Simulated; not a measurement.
# Neighbours in TlNiF₃, shell by shell

TlNiF₃ (space group Pm3̄m, No. 221), with a = 4.146 Å. Cell and atoms were relaxed with PBE with D4 dispersion.

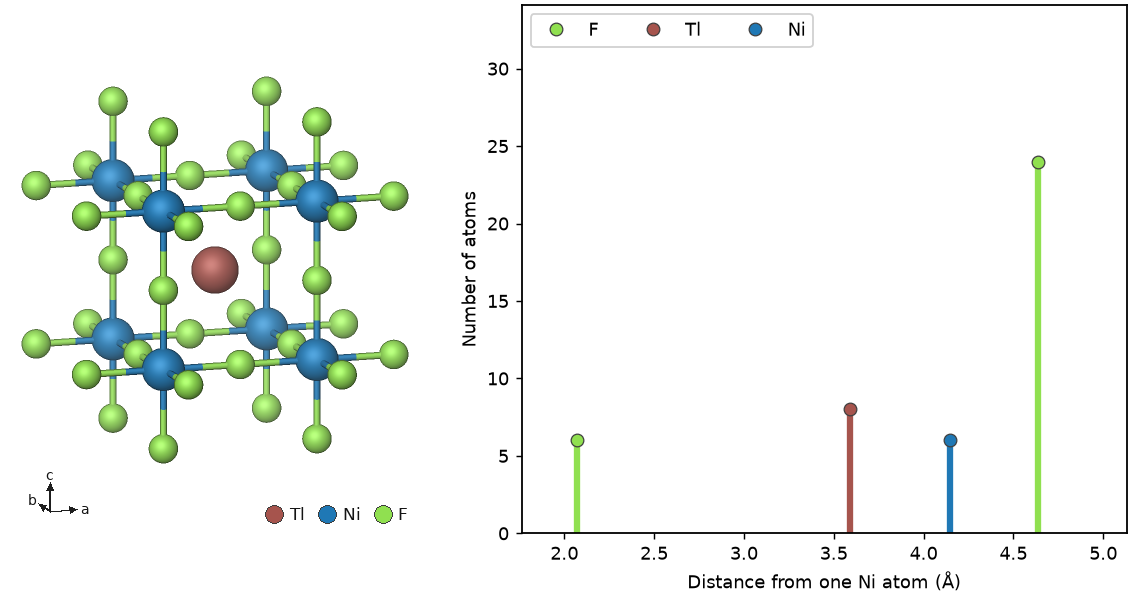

Counting outward from one Ni, the atoms come in shells: 6 F at 2.07 Å, 8 Tl at 3.59 Å, 6 Ni at 4.15 Å and 24 F at 4.64 Å. A pair distribution function has its peaks at these distances, each broadened by the atoms' motion. The nearest other Ni atoms lie 4.15 Å away, 2.00 times as far as the first shell.

| distance (Å) | element | atoms |
| --- | --- | --- |
| 2.073 | F | 6 |
| 3.591 | Tl | 8 |
| 4.146 | Ni | 6 |
| 4.636 | F | 24 |

The structure is taken as given: this run doesn't tell whether it is the form that the compound takes at room conditions.

The run (cell relaxation, PBE+D4, spin-polarised, TlNiF3, 5 atoms, k-mesh 6×6×6, cutoff 420 eV) took 28 s on 4 threads of Arm Neoverse V1, shared host.
